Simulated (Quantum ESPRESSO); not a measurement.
# Bands by layer and vacuum level of the (100) face of LiPb (slab Li4Pb3), part 8 of 9

Aim: the bands that angle-resolved photoemission would see on the (100) face of LiPb (slab Li4Pb3), and the vacuum level.

Quantum ESPRESSO 7.5; DFT, PBEsol, plane waves, ultrasoft GBRV pseudopotentials, scalar-relativistic (the session's first sound run).

So far, work function, upper face (eV): step 5 (planar potential and vacuum level) 2.84; step 9 (with spin–orbit coupling: planar potential) 2.72.

## Step 11: With LDA: self-consistent run

This step: DFT, LDA, plane waves, ultrasoft GBRV pseudopotentials, scalar-relativistic (Quantum ESPRESSO 7.5).

The run is repeated with LDA on the same cell, to see how much the levels hang on the functional.

scf.in reads:

```
&control
  calculation = 'scf'
  prefix = 'pes'
  outdir = './tmp'
  pseudo_dir = './pp'
  tprnfor = .true.
/
&system
  ibrav = 0
  nat = 7
  ntyp = 2
  ecutwfc = 40.0
  ecutrho = 200.0
  occupations = 'smearing'
  nbnd = 37
  smearing = 'fd'
  degauss = 0.00367
/
&electrons
  conv_thr = 4.2e-08
  mixing_beta = 0.3
  electron_maxstep = 120
  mixing_mode = 'local-TF'
/
ATOMIC_SPECIES
Li 6.9400 li_lda_v1.4.uspp.F.UPF
Pb 207.2000 pb_lda_v1.uspp.F.UPF
CELL_PARAMETERS angstrom
 3.541842850 0.000000000 0.000000000
 0.000000000 3.541842850 0.000000000
 0.000000000 0.000000000 23.625529810
ATOMIC_POSITIONS crystal
Li 0.500000000 0.500000000 0.711493410
Pb 1.000000000 1.000000000 0.647593950
Li 0.500000000 0.500000000 0.574957960
Pb 1.000000000 1.000000000 0.500000000
Li 0.500000000 0.500000000 0.425042040
Pb 1.000000000 1.000000000 0.352406050
Li 0.500000000 0.500000000 0.288506590
K_POINTS automatic
10 10 1 0 0 0
```

Command:

```bash
> OMP_NUM_THREADS=1 mpirun -n 4 pw.x -nk 4 -in scf.in > scf.out
```

Output:

```text
[banner, memory and clock lines left out]
Program PWSCF v.7.5 starts

          URL

     Message from routine setup:
     using ibrav=0 with symmetry is DISCOURAGED, use correct ibrav instead

     G-vector sticks info

     bravais-lattice index     =            0
     lattice parameter (alat)  =       6.6931  a.u.
     unit-cell volume          =    2000.0310 (a.u.)^3
     number of atoms/cell      =            7
     number of atomic types    =            2
     number of electrons       =        54.00
     number of Kohn-Sham states=           37
     kinetic-energy cutoff     =      40.0000  Ry
     charge density cutoff     =     200.0000  Ry
     scf convergence threshold =      4.2E-08
     mixing beta               =       0.3000
     number of iterations used =            8  local-TF  mixing
     Exchange-correlation= SLA  PZ   NOGX NOGC
                           (   1   1   0   0   0   0   0)

     celldm(1)=   6.693113  celldm(2)=   0.000000  celldm(3)=   0.000000
     celldm(4)=   0.000000  celldm(5)=   0.000000  celldm(6)=   0.000000

     crystal axes: (cart. coord. in units of alat)
               a(1) = (   1.000000   0.000000   0.000000 )
               a(2) = (   0.000000   1.000000   0.000000 )
               a(3) = (   0.000000   0.000000   6.670406 )

     reciprocal axes: (cart. coord. in units 2 pi/alat)
               b(1) = (  1.000000  0.000000  0.000000 )
               b(2) = (  0.000000  1.000000  0.000000 )
               b(3) = (  0.000000  0.000000  0.149916 )

     PseudoPot. # 1 for Li read from file:
     ./pp/li_lda_v1.4.uspp.F.UPF
     Pseudo is Ultrasoft, Zval =  3.0
     Generated by new atomic code, or converted to UPF format
     Using radial grid of  751 points,  5 beta functions with:
                l(1) =   0
                l(2) =   0
                l(3) =   0
                l(4) =   1
                l(5) =   1
     Q(r) pseudized with 10 coefficients,  rinner =    1.150   1.150   1.150

     PseudoPot. # 2 for Pb read from file:
     ./pp/pb_lda_v1.uspp.F.UPF
     Pseudo is Ultrasoft + core correction, Zval = 14.0
     Generated by new atomic code, or converted to UPF format
     Using radial grid of  899 points,  6 beta functions with:
                l(1) =   0
                l(2) =   0
                l(3) =   1
                l(4) =   1
                l(5) =   2
                l(6) =   2
     Q(r) pseudized with  6 coefficients,  rinner =    1.000   1.000   1.000
                                                       1.000   1.000

     atomic species   valence    mass     pseudopotential
     Li                3.00     6.94000     Li( 1.00)
     Pb               14.00   207.20000     Pb( 1.00)

     16 Sym. Ops., with inversion, found

   Cartesian axes

     site n.     atom                  positions (alat units)
         1        Li     tau(   1) = (   0.5000000   0.5000000   4.7459499  )
         2        Pb     tau(   2) = (   1.0000000   1.0000000   4.3197146  )
         3        Li     tau(   3) = (   0.5000000   0.5000000   3.8352030  )
         4        Pb     tau(   4) = (   1.0000000   1.0000000   3.3352030  )
         5        Li     tau(   5) = (   0.5000000   0.5000000   2.8352030  )
         6        Pb     tau(   6) = (   1.0000000   1.0000000   2.3506914  )
         7        Li     tau(   7) = (   0.5000000   0.5000000   1.9244561  )

     number of k points=    21  Fermi-Dirac smearing, width (Ry)=  0.0037
                       cart. coord. in units 2pi/alat
        k(    1) = (   0.0000000   0.0000000   0.0000000), wk =   0.0200000
        k(    2) = (   0.0000000   0.1000000   0.0000000), wk =   0.0800000
        k(    3) = (   0.0000000   0.2000000   0.0000000), wk =   0.0800000
        k(    4) = (   0.0000000   0.3000000   0.0000000), wk =   0.0800000
        k(    5) = (   0.0000000   0.4000000   0.0000000), wk =   0.0800000
        k(    6) = (   0.0000000  -0.5000000   0.0000000), wk =   0.0400000
        k(    7) = (   0.1000000   0.1000000   0.0000000), wk =   0.0800000
        k(    8) = (   0.1000000   0.2000000   0.0000000), wk =   0.1600000
        k(    9) = (   0.1000000   0.3000000   0.0000000), wk =   0.1600000
        k(   10) = (   0.1000000   0.4000000   0.0000000), wk =   0.1600000
        k(   11) = (   0.1000000  -0.5000000   0.0000000), wk =   0.0800000
        k(   12) = (   0.2000000   0.2000000   0.0000000), wk =   0.0800000
        k(   13) = (   0.2000000   0.3000000   0.0000000), wk =   0.1600000
        k(   14) = (   0.2000000   0.4000000   0.0000000), wk =   0.1600000
        k(   15) = (   0.2000000  -0.5000000   0.0000000), wk =   0.0800000
        k(   16) = (   0.3000000   0.3000000   0.0000000), wk =   0.0800000
        k(   17) = (   0.3000000   0.4000000   0.0000000), wk =   0.1600000
        k(   18) = (   0.3000000  -0.5000000   0.0000000), wk =   0.0800000
        k(   19) = (   0.4000000   0.4000000   0.0000000), wk =   0.0800000
        k(   20) = (   0.4000000  -0.5000000   0.0000000), wk =   0.0800000
        k(   21) = (  -0.5000000  -0.5000000   0.0000000), wk =   0.0200000

     Dense  grid:    95453 G-vectors     FFT dimensions: (  32,  32, 216)

     Smooth grid:    68419 G-vectors     FFT dimensions: (  27,  27, 180)

     Check: negative core charge=   -0.000007

     Initial potential from superposition of free atoms

     starting charge      52.1916, renormalised to      54.0000

     negative rho (up, down):  4.698E-02 0.000E+00
     Starting wfcs are   47 randomized atomic wfcs

     per-process dynamical memory:   100.8 Mb

     Self-consistent Calculation

     iteration #  1     ecut=    40.00 Ry     beta= 0.30
     Davidson diagonalization with overlap
     ethr =  1.00E-02,  avg # of iterations =  7.1

     negative rho (up, down):  7.235E-02 0.000E+00

     total energy              =    -549.86159669 Ry
     estimated scf accuracy    <      13.92805848 Ry

     iteration #  2     ecut=    40.00 Ry     beta= 0.30
     Davidson diagonalization with overlap
     ethr =  1.00E-02,  avg # of iterations =  1.0

     negative rho (up, down):  1.078E-01 0.000E+00

     total energy              =    -549.00967995 Ry
     estimated scf accuracy    <       7.67970228 Ry

     iteration #  3     ecut=    40.00 Ry     beta= 0.30
     Davidson diagonalization with overlap
     ethr =  1.00E-02,  avg # of iterations =  1.0

     negative rho (up, down):  9.585E-02 0.000E+00

     total energy              =    -549.38510197 Ry
     estimated scf accuracy    <       0.09379746 Ry

     iteration #  4     ecut=    40.00 Ry     beta= 0.30
[...]
Davidson diagonalization with overlap
     ethr =  3.34E-07,  avg # of iterations =  4.4

     negative rho (up, down):  5.245E-02 0.000E+00

     total energy              =    -549.38139673 Ry
     estimated scf accuracy    <       0.00013432 Ry

     iteration # 11     ecut=    40.00 Ry     beta= 0.30
     Davidson diagonalization with overlap
     ethr =  2.49E-07,  avg # of iterations =  7.0

     negative rho (up, down):  5.056E-02 0.000E+00

     total energy              =    -549.38135045 Ry
     estimated scf accuracy    <       0.00003605 Ry

     iteration # 12     ecut=    40.00 Ry     beta= 0.30
     Davidson diagonalization with overlap
     ethr =  6.68E-08,  avg # of iterations =  8.6

     negative rho (up, down):  4.888E-02 0.000E+00

     total energy              =    -549.38138206 Ry
     estimated scf accuracy    <       0.00001282 Ry

     iteration # 13     ecut=    40.00 Ry     beta= 0.30
     Davidson diagonalization with overlap
     ethr =  2.37E-08,  avg # of iterations =  6.4

     negative rho (up, down):  4.904E-02 0.000E+00

     total energy              =    -549.38139015 Ry
     estimated scf accuracy    <       0.00000281 Ry

     iteration # 14     ecut=    40.00 Ry     beta= 0.30
     Davidson diagonalization with overlap
     ethr =  5.20E-09,  avg # of iterations =  7.1

     negative rho (up, down):  4.918E-02 0.000E+00

     total energy              =    -549.38139522 Ry
     estimated scf accuracy    <       0.00000164 Ry

     iteration # 15     ecut=    40.00 Ry     beta= 0.30
     Davidson diagonalization with overlap
     ethr =  3.04E-09,  avg # of iterations =  4.1

     negative rho (up, down):  4.929E-02 0.000E+00

     total energy              =    -549.38139550 Ry
     estimated scf accuracy    <       0.00000012 Ry

     iteration # 16     ecut=    40.00 Ry     beta= 0.30
     Davidson diagonalization with overlap
     ethr =  2.25E-10,  avg # of iterations = 13.1

     negative rho (up, down):  4.925E-02 0.000E+00

     End of self-consistent calculation

          k = 0.0000 0.0000 0.0000 (  8577 PWs)   bands (ev):

   -43.8904 -43.8904 -43.2699 -43.2692 -14.4445 -14.3976 -14.3727 -14.3722
   -14.2616 -14.2616 -14.2360 -14.2029 -14.1901 -14.1494 -14.1494 -14.1405
   -14.1403 -14.1403 -14.1403  -8.0574  -7.5696  -6.9555  -1.0784   0.2582
     1.8919   3.2880   4.1765   4.6750   4.6750   5.0853   5.2104   5.2104
     6.1548   6.1976   6.1976   7.1495   8.0558

          k = 0.0000 0.1000 0.0000 (  8577 PWs)   bands (ev):

   -43.8903 -43.8903 -43.2698 -43.2691 -14.4304 -14.3895 -14.3574 -14.3564
   -14.2706 -14.2607 -14.2275 -14.2102 -14.1811 -14.1580 -14.1486 -14.1485
   -14.1481 -14.1478 -14.1395  -7.9599  -7.4712  -6.8544  -0.9888   0.3537
     1.9985   3.3961   3.6170   4.0656   4.3241   4.8132   4.8845   5.2018
     5.3494   6.2716   6.3310   7.2587   8.3848

          k = 0.0000 0.2000 0.0000 (  8569 PWs)   bands (ev):

   -43.8899 -43.8899 -43.2694 -43.2688 -14.4116 -14.3541 -14.3255 -14.3171
   -14.2939 -14.2583 -14.2292 -14.1974 -14.1804 -14.1696 -14.1678 -14.1677
   -14.1515 -14.1461 -14.1373  -7.6760  -7.1840  -6.5579  -0.7367   0.6260
     1.8464   2.1925   2.4009   2.9491   3.7218   4.6309   5.2170   5.5488
     5.7553   6.5881   6.7169   7.3387   7.5661

          k = 0.0000 0.3000 0.0000 (  8552 PWs)   bands (ev):

   -43.8896 -43.8896 -43.2690 -43.2684 -14.4030 -14.3233 -14.3113 -14.3003
   -14.2657 -14.2553 -14.2525 -14.2079 -14.1956 -14.1921 -14.1919 -14.1455
   -14.1432 -14.1347 -14.1030  -7.2452  -6.7454  -6.1014  -0.3799   0.2044
     0.5983   0.9689   1.2752   2.8344   4.1886   5.0377   5.8470   6.0999
     6.1759   6.3894   6.7654   7.1750   7.3054

          k = 0.0000 0.4000 0.0000 (  8560 PWs)   bands (ev):

[...]
6.5899   6.8452   6.9526   7.1434   7.8630

          k = 0.0000-0.5000 0.0000 (  8514 PWs)   bands (ev):

[...]
7.0244   7.0467   7.2161   7.9046   8.1168

          k = 0.1000 0.1000 0.0000 (  8557 PWs)   bands (ev):

[...]
5.2295   5.3183   6.3887   7.3661   8.3545

          k = 0.1000 0.2000 0.0000 (  8556 PWs)   bands (ev):

[...]
5.3883   5.6658   6.7053   7.2887   7.6751

          k = 0.1000 0.3000 0.0000 (  8540 PWs)   bands (ev):

[...]
5.8342   6.1932   6.2330   7.0872   7.2988

          k = 0.1000 0.4000 0.0000 (  8528 PWs)   bands (ev):

[...]
6.0718   6.1190   6.7974   7.0460   7.1149

          k = 0.1000-0.5000 0.0000 (  8516 PWs)   bands (ev):

[...]
6.2568   6.4575   7.0674   7.1671   7.2315

          k = 0.2000 0.2000 0.0000 (  8549 PWs)   bands (ev):

[...]
5.0891   6.0113   6.9150   7.0570   7.9523

          k = 0.2000 0.3000 0.0000 (  8529 PWs)   bands (ev):

[...]
5.5086   6.1862   6.5605   7.1435   7.5696

          k = 0.2000 0.4000 0.0000 (  8529 PWs)   bands (ev):

[...]
5.1224   6.2600   6.4344   7.1642   7.2617

          k = 0.2000-0.5000 0.0000 (  8526 PWs)   bands (ev):

[...]
5.0184   5.8667   6.7586   6.9071   7.3893

          k = 0.3000 0.3000 0.0000 (  8540 PWs)   bands (ev):

[...]
5.8815   6.0658   6.9777   6.9820   7.3395

          k = 0.3000 0.4000 0.0000 (  8520 PWs)   bands (ev):

[...]
5.4479   6.1880   6.4371   6.6176   6.6360

          k = 0.3000-0.5000 0.0000 (  8562 PWs)   bands (ev):

[...]
5.1851   5.6783   5.8320   6.6447   6.7825

          k = 0.4000 0.4000 0.0000 (  8550 PWs)   bands (ev):

[...]
5.2737   5.6317   5.6826   6.2541   6.3123

          k = 0.4000-0.5000 0.0000 (  8574 PWs)   bands (ev):

   -43.8881 -43.8881 -43.2674 -43.2668 -14.3695 -14.3471 -14.3374 -14.3127
   -14.3125 -14.2794 -14.2314 -14.2221 -14.2165 -14.2078 -14.1009 -14.1003
   -14.0450 -14.0232 -14.0204  -5.1745  -4.6492  -4.0165  -0.4374   0.0562
     0.2603   0.7835   0.8913   1.6808   1.9653   3.6982   4.9661   4.9668
     5.0560   5.1329   5.5115   6.0610   6.2279

          k =-0.5000-0.5000 0.0000 (  8580 PWs)   bands (ev):

   -43.8880 -43.8880 -43.2673 -43.2667 -14.3790 -14.3463 -14.3463 -14.3224
   -14.3222 -14.2738 -14.2306 -14.2306 -14.2157 -14.2157 -14.0938 -14.0814
   -14.0351 -14.0052 -14.0052  -4.9161  -4.3890  -3.7729  -0.2853  -0.2853
     0.2382   0.2382   1.1607   1.1607   2.3740   4.1753   4.6727   4.7138
     4.8356   5.0601   5.0601   6.0885   6.0885

     the Fermi energy is     2.3245 ev

!    total energy              =    -549.38139623 Ry
     estimated scf accuracy    <       0.00000004 Ry
     smearing contrib. (-TS)   =      -0.00158866 Ry
     internal energy E=F+TS    =    -549.37980757 Ry

     The total energy is F=E-TS. E is the sum of the following terms:
     one-electron contribution =   -1962.05806852 Ry
     hartree contribution      =     995.87726886 Ry
     xc contribution           =    -202.23172345 Ry
     ewald contribution        =     619.03271554 Ry

     convergence has been achieved in  16 iterations

     negative rho (up, down):  4.925E-02 0.000E+00

     Forces acting on atoms (cartesian axes, Ry/au):

     atom    1 type  1   force =     0.00000000    0.00000000   -0.00432772
     atom    2 type  2   force =     0.00000000    0.00000000   -0.00162341
     atom    3 type  1   force =     0.00000000    0.00000000   -0.00030775
     atom    4 type  2   force =     0.00000000    0.00000000    0.00000000
     atom    5 type  1   force =     0.00000000    0.00000000    0.00030775
     atom    6 type  2   force =     0.00000000    0.00000000    0.00162341
     atom    7 type  1   force =     0.00000000    0.00000000    0.00432772

     Total force =     0.006551     Total SCF correction =     0.000550

     XML data file, charge density, pseudopotentials, collected wavefunctions

                                        0.00s GPU  (     715 calls)
```

Run time: 52 s. Hardware: 4 MPI ranks of Intel Xeon Platinum 8488C (Sapphire Rapids), shared host; 3.4 min of CPU time.

This step gave:

| Item | Value |
| --- | --- |
| free energy | -7474.7147 eV |
| Fermi energy | 2.325 eV |

## Step 12: With LDA: planar potential

pp.x writes the bare plus Hartree potential and average.x takes its planar mean, whose flat part in the vacuum is the vacuum level.

pp.in reads:

```
&inputpp
  prefix = 'pes'
  outdir = './tmp'
  filplot = 'v.dat'
  plot_num = 11
/
```

average.in reads:

```
1
v.dat
1.0
400
3
3.779
```

Command:

```bash
> OMP_NUM_THREADS=1 pp.x -in pp.in > pp.out
> OMP_NUM_THREADS=1 average.x < average.in > average.out
```

Output:

```text
[banner, memory and clock lines left out]
Program POST-PROC v.7.5 starts

          URL

     ./tmp/pes.save/

     IMPORTANT: XC functional enforced from input :
     Exchange-correlation= PZ
                           (   1   1   0   0   0   0   0)
     Any further DFT definition will be discarded
     Please, verify this is what you really want

     G-vector sticks info

     Check: negative core charge=   -0.000007

     negative rho (up, down):  4.925E-02 0.000E+00

     Calling punch_plot, plot_num =  11
     Writing data to file  v.dat
     Message from routine chdens:
     namelist plot not found or invalid, exiting
```

Wall time 3.1 s (1 MPI rank).

This step gave:

```yaml
work_function_upper_face: 2.936 eV
work_function_lower_face: 2.936 eV
```

From the Fermi level. Planar mean, electrostatic potential against z:

```
z (Å)  planar mean, electrostatic potential (eV)
    0                                       2.94
    1                                       2.94
    2                                       2.93
    3                                       2.93
    4                                       2.89
    5                                       2.64
    6                                       1.33
    7                                      -1.45
    8                                      -10.8
    9                                      -5.11
   10                                     -0.825
   11                                      -3.07
   12                                      -12.0
   13                                     -0.452
   14                                     -0.578
   15                                      -10.9
   16                                      -5.22
   17                                     -0.901
   18                                       2.07
   19                                       2.79
   20                                       2.91
   21                                       2.93
   22                                       2.94
   23                                       2.94
```

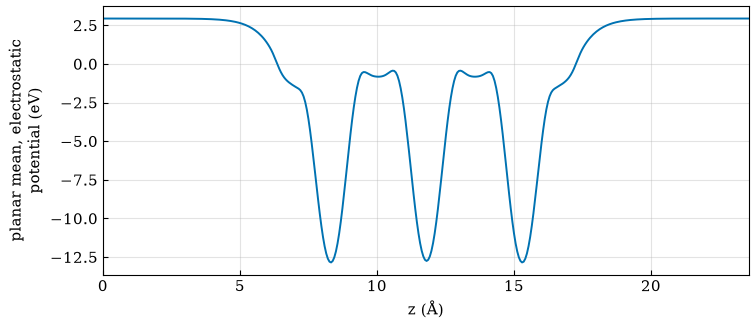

Planar mean, electrostatic potential, plotted against z.

[end of part 8 of 9]

[Logs are printed without paths, hosts, clocks, repeated set-up lines and the standing remarks that a program may print on its own settings, such as how far it seeks lower states.]

[Hosts, paths, dates, database ids (printed as entryN), source tags and the programs' standing remarks are cut or masked in the printed files.]

[Maps of the electrostatic potential energy from the unnamed code leave out the sawtooth potential of an applied field or a dipole correction, so their vacuum need not be flat; work functions include it.]
